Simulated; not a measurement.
# 1T-CdCl₂ monolayer: simulated valence spectra at two photon energies

1T-CdCl₂ monolayer, a = 3.781 Å in the plane. A PBEsol calculation by the program (a plane-wave cutoff of 420 eV and 12 × 12 × 1 k-points). Each shell's density of states is weighted with its atomic cross section and its angular factor (linearly polarised light, analyser at 0°) and broadened (Gaussian of 0.45 eV, Lorentzian of 0.05 eV growing by 0.03 eV per eV of depth). Atoms further below the surface count less.

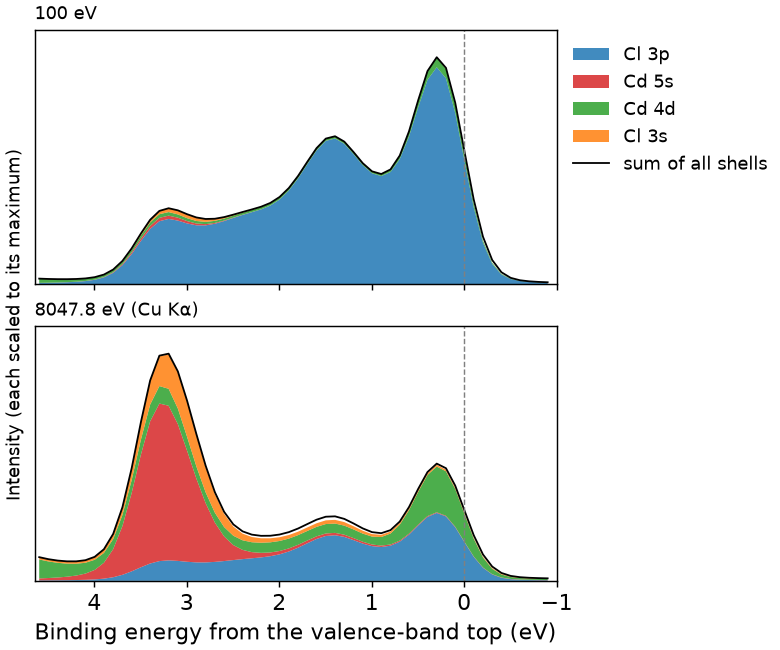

At 100 eV the plotted intensity is nearly all Cl 3p (95 %). At 8047.8 eV the plotted intensity is a mix of Cd 5s (34 %), Cl 3p (34 %) and Cd 4d (20 %). The share of Cd 5s grows the most on going to the higher photon energy. Between 100 and 8047.8 eV the cross section per electron falls by a factor of 110000 for Cl 3p and of 1400 for Cd 5s. Other strong lines lie outside the plot: Cd 4d at 6.1 eV and Cl 3s at 13.2 eV. Measured levels of such inner shells lie deeper. Spin–orbit coupling, left out here, splits the Cd 4d line.

The levels are Kohn–Sham ones, so measured peaks can lie elsewhere, and satellites and background are missing.

Measured cost: 6.7 s on 2 threads of AMD EPYC 7R43 (Zen 3), shared host (SCF, states at listed k-points, fields at the nuclei and DOS, PBEsol, CdCl2, 3 atoms, k-mesh 12×12×1, cutoff 420 eV).
